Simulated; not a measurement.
# ε₂ of SnSe₂: PBE, LDA and PBEsol compared

SnSe₂ (space group P3̄m1, No. 164), a = 3.811 Å and c = 6.136 Å. The same cell was run with PBE, LDA and PBEsol on 12 × 12 × 6 k-points with the bands interpolated in between, from independent transitions between the bands. The plot shows ε₂ for a field along the optic axis.

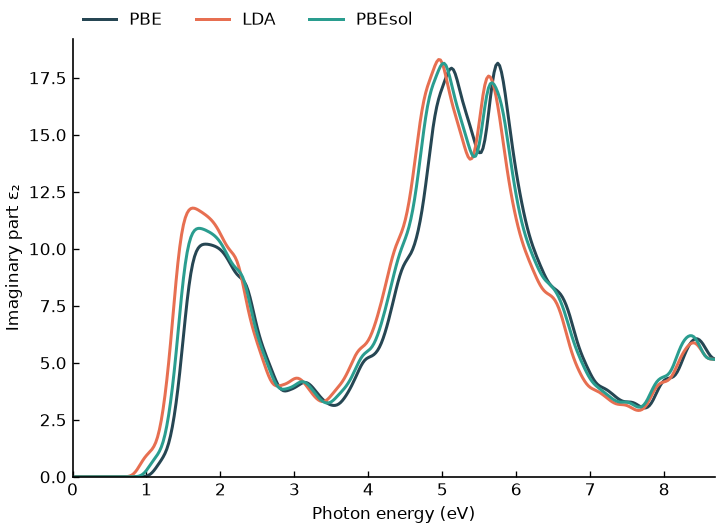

| functional | smallest vertical gap (eV) | ε∞, field along the optic axis |
| --- | --- | --- |
| PBE | 1.10 | 11.13 |
| LDA | 0.88 | 12.43 |
| PBEsol | 1.00 | 11.73 |

PBE opens the widest vertical gap, 1.10 eV, 0.22 eV more than LDA, and has the lowest ε∞. Moved up by 0.15 eV, the curve of LDA stays within 9 % of the tallest peak from that of PBE. The attraction between electron and hole is left out; it would move strength to lower energies. Local fields are left out. With PBE the smallest gap of all, 0.73 eV, is indirect; the weak absorption that sets in there needs phonons and is missing here. All of these functionals as a rule give too small a gap. Spin–orbit coupling, sizeable for Sn, isn't included.

Unless a measurement is named, the values are calculated.

What the underlying runs cost (SCF, optical response and bands, SnSe2, 3 atoms, k-mesh 7×7×4, cutoff 420 eV, dense mesh 12×12×6), all on 4 threads of AMD EPYC 9B45 (Zen 5), shared host:

| level | wall time |
| --- | --- |
| PBEsol | 24 s |
| LDA | 25 s |
| PBE | 24 s |
